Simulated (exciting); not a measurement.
CoSi

```
CELL_PARAMETERS angstrom
2.78133 0.00000 0.00000
0.00000 2.78133 0.00000
0.00000 0.00000 2.78133
ATOMIC_POSITIONS crystal
Co 0.00000 0.00000 0.00000
Si 0.50000 0.50000 0.50000
```

Space group Pm-3m; a structure from a database of computed crystals, not necessarily the ambient phase; spin-polarised.

All numbers below come from exciting, Kohn-Sham DFT of a periodic cell, RPBE, all-electron LAPW+lo, shipped species files.

What can the converged electron density, electron localisation function and spin density tell about the bonding?

Co–Si (2.41 Å): ρ is about 0.41 e/Å³ halfway; the ELF peaks at about 0.60 in the valence shell of Si, 1.0 Å from its nucleus, and is about 0.45 at the midpoint.
The spin density sits on Co: +0.5 μB in one cell of 2 atoms: parallel moments, as they must be, since the calculation's own cell holds one magnetic site. The cell of the calculation (2 atoms) carries 0.5 μB of net spin moment.

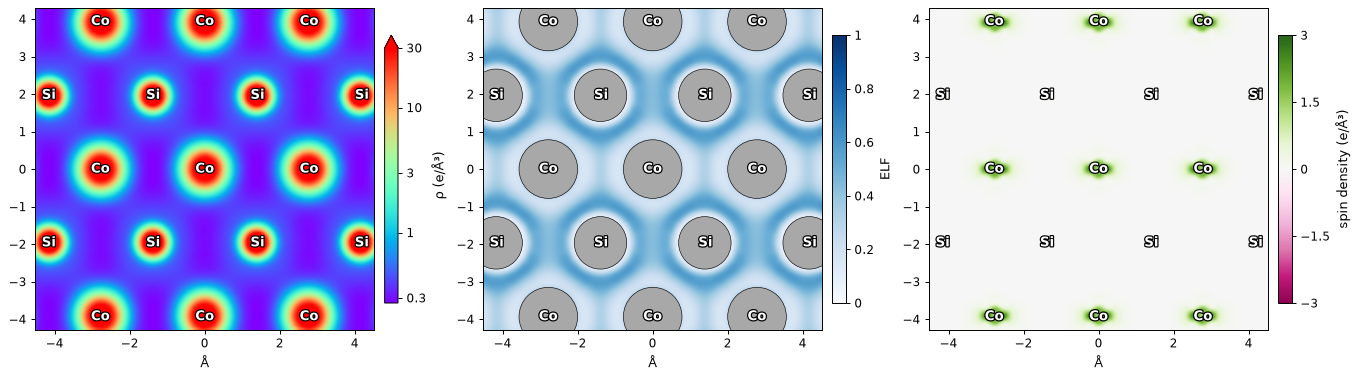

Computed electron density, electron localisation function and spin density on the (11̄0) plane of the conventional cell, in this order. Grey discs cover the atomic cores in the ELF map. 

The calculation treats all electrons.

Cost: the RPBE single point behind this (2 atoms in its input) needed 3.3 min of wall time on one thread of Arm Neoverse V2. Command: `OMP_NUM_THREADS=1 exciting_smp`. The host was shared, so the time is rough.
